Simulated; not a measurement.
**Run report: HBr, geometry relaxation**

HBr, computed with RKS PBE0-D4/def2-TZVP.

Figures and captions count atoms from 1; the log counts them from 0 in places.

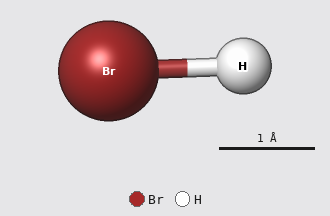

Fig. 1: The starting structure (ball-and-stick view, seen at a tilt).

### The input
```yaml
crystal:
  periodic: [false, false, false]
  atoms:
    - {symbol: Br, position_ang: [0.321878, -0.321525, -3.287434]}
    - {symbol: H, position_ang: [-0.076346, -0.031861, -1.952367]}
basis:
  gaussian: {orbitals: def2-TZVP}
hamiltonian: {xc: pbe0, dispersion: d4}
relax: {f_tol: 0.005, max_steps: 200}
```

Machine: 4 threads of Arm Neoverse V1, 23 GiB of memory available, shared host.

Command:
```bash
dft run in.yaml --threads 4 --pin off --events-out ev --progress --plain --max-ram 9574MiB
```

### What the program printed
```
Functional definition: PBE0
  name "PBE0"
  cite "Adamo & Barone, J. Chem. Phys. 110, 6158 (1999) doi:10.1063/1.478522"
  cite "Perdew, Burke & Ernzerhof, Phys. Rev. Lett. 77, 3865 (1996) doi:10.1103/PhysRevLett.77.3865"
  parent pbe
  parameter a = 0.25
  parameter kappa = 0.804
  parameter beta = 0.06672455060314922
  exchange = (1 - a)*pbe_x(kappa = kappa, mu = beta*pi^2/3) + a*exact_x
  correlation = pbe_c(beta = beta)
457 factors; their error is unknown
mean field evaluation 1: about -70054.0302 eV, gradient 6.5e0 eV
mean field evaluation 2: about -70054.0960 eV, gradient 3.6e0 eV
mean field evaluation 4: about -70054.1324 eV, gradient 7.0e-2 eV
mean field evaluation 8: about -70054.5727 eV, gradient 7.5e-3 eV
mean field -70054.57270421 eV, -2574.4580621848 hartree, gradient 2.1e-5 eV, S^2 0.000000; 0 other end points of the search recorded, 0 dependent functions left out
the calculation of the forces begins
reference -70054.57272149 eV, -2574.4580628198 hartree; 18, 18 occupied and 36, 36 virtual orbitals, 457 factors
relax step   1: F+E_penalty+E_count = -70054.57822434 eV  Δ(F+E_penalty+E_count) = +0.000e0 eV  max|allowed force component| = 5.923e-2 eV/Å  Δτ_max = 0.0000 Å  (23 SCF iters, accepted)
these checks for a lower state are left out or cut short: starts, cluster_reference, orbital_swaps, neighbouring_geometries, increment
457 factors; their error is unknown
mean field evaluation 16: about -70054.1322 eV, gradient 1.3e-4 eV
mean field -70054.57277952 eV, -2574.4580649525 hartree, gradient 9.2e-6 eV, S^2 0.000000; 0 other end points of the search recorded, 0 dependent functions left out
the calculation of the forces begins
reference -70054.57279680 eV, -2574.4580655874 hartree; 18, 18 occupied and 36, 36 virtual orbitals, 457 factors
relax step   2: F+E_penalty+E_count = -70054.57829899 eV  Δ(F+E_penalty+E_count) = -7.465e-5 eV  max|allowed force component| = 1.068e-2 eV/Å  Δτ_max = 0.0010 Å  (29 SCF iters, accepted)
these checks for a lower state are left out or cut short: starts, cluster_reference, orbital_swaps, neighbouring_geometries, increment
457 factors; their error is unknown
mean field -70054.57278216 eV, -2574.4580650494 hartree, gradient 9.1e-6 eV, S^2 0.000000; 0 other end points of the search recorded, 0 dependent functions left out
the calculation of the forces begins
reference -70054.57279944 eV, -2574.4580656843 hartree; 18, 18 occupied and 36, 36 virtual orbitals, 457 factors
relax step   3: F+E_penalty+E_count = -70054.57830148 eV  Δ(F+E_penalty+E_count) = -2.493e-6 eV  max|allowed force component| = 2.280e-5 eV/Å  Δτ_max = 0.0002 Å  (29 SCF iters, accepted)
457 factors; their error is unknown
mean field evaluation 32: about -70054.1322 eV, gradient 1.2e-4 eV
```

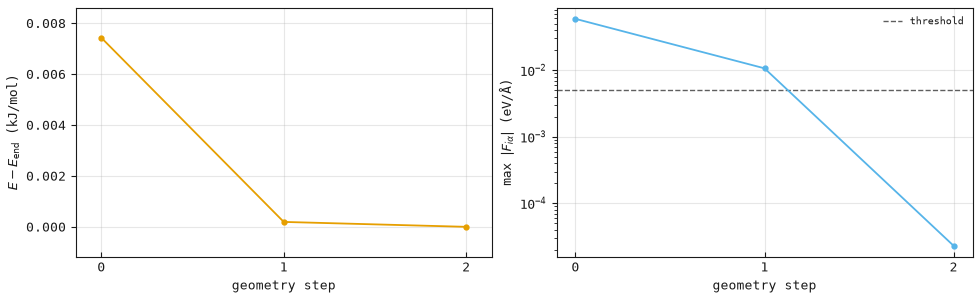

Fig. 2: Progress of the relaxation, step by step (the first geometry is step 0 here and step 1 in the log). No atom moves by more than 0.005 Å after the best rigid fit. After 2 geometry steps the energy has fallen by 0.01 kJ/mol. The largest force component goes from 0.059 to under 0.0001 eV/Å.

```
mean field -70054.57278216 eV, -2574.4580650494 hartree, gradient 9.1e-6 eV, S^2 0.000000; 1 other end points of the search recorded, 0 dependent functions left out
the calculation of the forces begins
reference -70054.57279944 eV, -2574.4580656843 hartree; 18, 18 occupied and 36, 36 virtual orbitals, 457 factors
Total energy: -70054.57831875 eV, -2574.4582685156 hartree
Atom 0 at     0.321537    -0.321277    -3.286290 Å, force     0.000007    -0.000005    -0.000023 eV/Å
Atom 1 at    -0.076005    -0.032109    -1.953511 Å, force    -0.000007     0.000005     0.000023 eV/Å
Dipole moment:    -0.055505     0.040374     0.186085 e Å
```

### Trajectory as extended XYZ (Å, eV, eV/Å), 3 frames, from step=1 to step=3
```
2
Properties=species:S:1:pos:R:3:forces:R:3 step=1 energy=-70054.57822
Br    0.3219   -0.3215   -3.2874   -0.0177   0.0129   0.0592
H    -0.0763   -0.0319   -1.9524    0.0177  -0.0129  -0.0592
2
Properties=species:S:1:pos:R:3:forces:R:3 step=2 energy=-70054.57830
Br    0.3216   -0.3213   -3.2865   -0.0032   0.0023   0.0107
H    -0.0761   -0.0321   -1.9533    0.0032  -0.0023  -0.0107
2
Properties=species:S:1:pos:R:3:forces:R:3 step=3 energy=-70054.57830
Br    0.3215   -0.3213   -3.2863    0.0000   0.0000   0.0000
H    -0.0760   -0.0321   -1.9535    0.0000   0.0000   0.0000
```

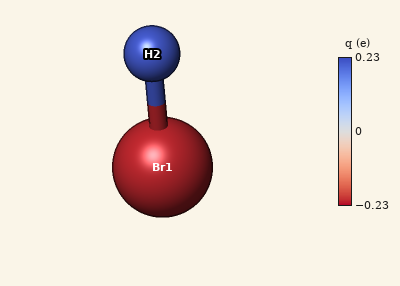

Fig. 3: Mulliken charges, as the colour of each atom (ball-and-stick view, seen at an oblique angle; atoms are numbered from 1 in the order of the input; Mulliken charges depend strongly on the basis). By element: Br −0.22 and H +0.22 e.

### Summary

- outcome: converged
- total energy: −70054.5783 eV
- mean-field energy: −70054.5728 eV
- dispersion energy: −0.0055 eV
- SCF solution under orbital rotations: stable
- largest force (length of the vector) at the end: under 0.001 eV/Å
- dipole moment: 0.95 D
- wall time: 0.9 s (CPU time 2.7 s)
- peak memory: 0.45 GiB
